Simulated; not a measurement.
# Mg2− (quartet): trial inputs and their diagnosis

4 inputs are run for Mg2− (quartet) as typed; the log has to tell whether the result can be used and what must change.

Computed with an electronic-structure code, Gaussian basis. Level: the settings change from run to run.

## Step 1: The geometry

The geometry is a PBE0/def2-TZVPD stationary point (not a proven minimum). Outer-core shells of the metal stay frozen.

2 atoms, charge -1, spin multiplicity 4.

Atoms are counted from 1 here; the program's logs count them from 0.

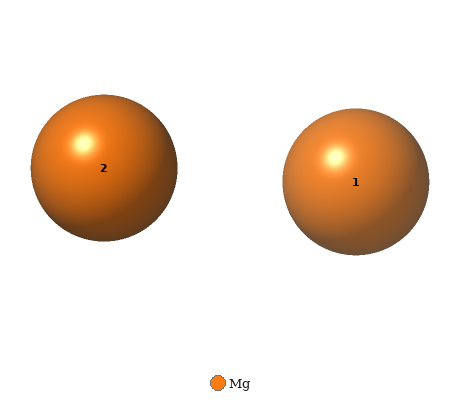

The structure; magnesium orange; atoms are numbered from 1 in the order of the file.

## Step 2: Try 1

File in.yaml:

```yaml
crystal:
  periodic: [false, false, false]
  atoms:
    - {symbol: Mg, position_ang: [0.000000, 0.000000, 0.000000]}
    - {symbol: Mg, position_ang: [0.000000, 0.000000, 2.706600]}
basis:
  gaussian: {orbitals: aug-cc-pVDZ}
total_charge: -1
magnetization: {spin_polarized: false, initial_magnetization: 3}
correlation: {method: fic_mrcisd_q, electrons: outside_noble_gas, active_space: {window: {electrons: 5, orbitals: 5}, places: [1, 2]}}
scf: {omitted_lower_state_checks: [cluster_reference]}
```

The run is started by

```
dft run in.yaml --threads 1 --pin off --events-out ev --progress --plain --max-ram 2393MiB
```

Output:

```text
Error: invalid value for `correlation.active_space`: name one of window, places and ras
```

Run time: 0.03 s. Hardware: 1 thread of Arm Neoverse V2, shared host.

**Diagnosis.** The run was refused. The active space is defined twice. Fix: keep one definition.

## Step 3: Try 2

File in.yaml:

```yaml
crystal:
  periodic: [false, false, false]
  atoms:
    - {symbol: Mg, position_ang: [0.000000, 0.000000, 0.000000]}
    - {symbol: Mg, position_ang: [0.000000, 0.000000, 2.706600]}
basis:
  gaussian: {orbitals: "6-31++G**"}
total_charge: -1
magnetization: {spin_polarized: false, initial_magnetization: 3}
correlation: {method: sc_nevpt2, electrons: outside_noble_gas, active_space: {window: {electrons: 5, orbitals: 5}, places: [1, 2]}}
```

Same command.

Output:

```text
Error: invalid value for `correlation.active_space`: name one of window, places and ras
```

Run time: 0.03 s. Hardware: 1 thread of Arm Neoverse V2, shared host.

What is wrong: The run was refused. The active space is defined twice. Cure: keep one definition.

## Step 4: Try 3

File in.yaml:

```yaml
crystal:
  periodic: [false, false, false]
  atoms:
    - {symbol: Mg, position_ang: [0.000000, 0.000000, 0.000000]}
    - {symbol: Mg, position_ang: [0.000000, 0.000000, 2.706600]}
basis:
  gaussian: {orbitals: cc-pCVTZ}
total_charge: -1
magnetization: {spin_polarized: false, initial_magnetization: 3}
correlation: {active_space: {window: {electrons: 5, orbitals: 5}, places: [1, 2]}}
scf: {lower_state_search: off}
```

Launched as before.

Output:

```text
Error: invalid value for `correlation.active_space`: name one of window, places and ras
```

Run time: 0.03 s. Hardware: 1 thread of Arm Neoverse V2, shared host.

Diagnosis: The run was refused. The active space is defined twice. Fix: keep one definition.

## Step 5: Try 4

File in.yaml:

```yaml
crystal:
  periodic: [false, false, false]
  atoms:
    - {symbol: Mg, position_ang: [0.000000, 0.000000, 0.000000]}
    - {symbol: Mg, position_ang: [0.000000, 0.000000, 2.706600]}
basis:
  gaussian: {orbitals: STO-3G}
total_charge: -1
magnetization: {spin_polarized: false, initial_magnetization: 3}
correlation: {active_space: {ras: {orbitals: [1, 3, 4], electrons: 6, max_holes: 2, max_particles: 2}, fixed_orbitals: true}}
scf: {lower_state_search: off}
output: {forces: true}
```

The command is unchanged.

Output:

```text
Functional definition: HF
  name "HF"
  cite "Fock, Z. Phys. 61, 126 (1930) doi:10.1007/BF01340294"
  parent pbe
  exchange = exact_x
  correlation = 0
these checks for a lower state are left out or cut short: starts, cluster_reference, orbital_swaps, neighbouring_geometries, increment
165 factors; integrals over basis functions are off by at most 2.6e-4 eV
mean field evaluation 1: about -10701.9191 eV, gradient 5.8e0 eV
mean field evaluation 2: about -10703.5589 eV, gradient 5.9e0 eV
mean field evaluation 4: about -10704.2821 eV, gradient 2.2e-1 eV
mean field evaluation 8: about -10704.3006 eV, gradient 3.0e-2 eV
mean field evaluation 16: about -10704.3006 eV, gradient 1.5e-4 eV
mean field evaluation 32: about -10704.8922 eV, gradient 1.0e-3 eV
mean field -10704.89222530 eV, -393.3975332431 hartree, gradient 7.0e-6 eV, S^2 3.750000; 1 other end points of the search recorded, 0 dependent functions left out
reference -10704.89222530 eV, -393.3975332431 hartree; 14, 11 occupied and 4, 7 virtual orbitals, 165 factors
Error: 6 electrons in 8 orbitals form no window around the highest filled level of the reference
```

Run time: 0.09 s. Hardware: 1 thread of Arm Neoverse V2, shared host.

**Diagnosis.** The run stopped with an error. The electron count of the restricted space is wrong. To mend it, count the correlated electrons again.

## Step 6: Summary

```
try                      level                ended                                                cause    time
  1  MRCISD+Q(5,5)/aug-cc-pVDZ              refused                    the active space is defined twice  0.03 s
  2      NEVPT2(5,5)/6-31++G**              refused                    the active space is defined twice  0.03 s
  3       CASSCF(5,5)/cc-pCVTZ              refused                    the active space is defined twice  0.03 s
  4                CISD/STO-3G  stopped by an error  the electron count of the restricted space is wrong  0.09 s
```

3 refused, 1 stopped by an error.
